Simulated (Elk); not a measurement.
## Collinear magnetic orders of CrPdO2 with Elk: run 1 (ferro +)

Elk 11.2.3 (patched build); PBE with U = 3.50 eV on Cr d; all-electron APW+lo, Dirac cores, scalar-relativistic bands.

Parallel moments need no larger cell; this start tests for a ferromagnetic state only. A Hubbard term is added for the open shell, at a value in common use.

The last three numbers of an atom's line are a seed field in its sphere. It points against the wanted moment and shrinks by the factor reducebf each loop.

elk.in reads:

```
tasks
  0

xctype
  20

rgkmax
  7.0

nempty
  8

swidth
  0.001837

reducebf
  0.6

epsengy
  1e-05

maxscl
  100

lmaxi
  3

lmaxo
  10

lmaxapw
  10

spinpol
  .true.

sppath
  './'

avec
  2.78178322832 1.60606329560 11.37501297425
  -2.78178322832 1.60606329560 11.37501297425
  0.00000000000 -3.21212659139 11.37501297425

atoms
  3
  'Cr.in'
  1
  0.5000000000 0.5000000000 0.5000000000   0.000000 0.000000 -0.300000
  'Pd.in'
  1
  0.0000000000 0.0000000000 0.0000000000   0.000000 0.000000 0.000000
  'O.in'
  2
  0.8886740900 0.8886740900 0.8886740900   0.000000 0.000000 0.000000
  0.1113259100 0.1113259100 0.1113259100   0.000000 0.000000 0.000000

ngridk
  10 10 10

dft+u
  1 1
  1 2 0.128623 0.000000
```

Command:

```console
OMP_NUM_THREADS=16 elk
```

Before running it: what should come out for the spin moment in the muffin-tin sphere?

The site moments add up to 2.72 μB, near the cell's 2.87 μB; the rest lies between the atoms. Symmetry leaves 3 kinds of site among the 4 atoms, and equivalent atoms carry values of equal size.

Spin moment in the muffin-tin sphere by atom:

| atom | spin moment in the muffin-tin sphere (μB) |
| --- | --- |
| Cr1 | 2.82 |
| Pd2 | -0.06 |
| O3 | -0.02 |
| O4 | -0.02 |

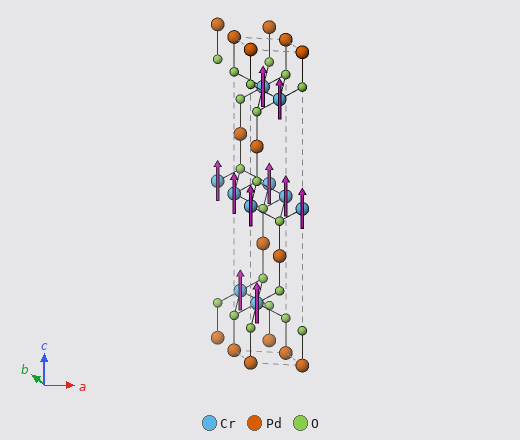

Spin moment in the muffin-tin sphere as arrows, the longest 2.82 μB. Up and down stand for the sign. Arrows give size and sign along the axis of quantisation, drawn up and down the page. 1×2×1 conventional cells are drawn. Some periodic images of atoms are drawn too.

Numbers from this step:

* moment between the spheres: 0.1555 μB
* magnetization: 2.874 μB
* final state: ferromagnetic

Cost of the run (Elk, PBE+U, LAPW, spin-polarised, CrPdO2, 4 atoms, k-mesh 10×10×10): 8.4 min of wall time on 16 threads of Arm Neoverse V1, shared host.

[Logs and program files are shortened in this print: banners, set-up blocks, solver, clock and traceback lines can be left out without a mark of their own.]

[Logs are printed without paths, hosts, clocks, repeated set-up lines and the standing remarks that a program may print on its own settings, such as how far it seeks lower states.]

[Hosts, paths, dates, database ids (printed as entryN), source tags and the programs' standing remarks are cut or masked in the printed files.]

[Where a cell is said to come from a database of computed structures, the database is the Materials Project.]
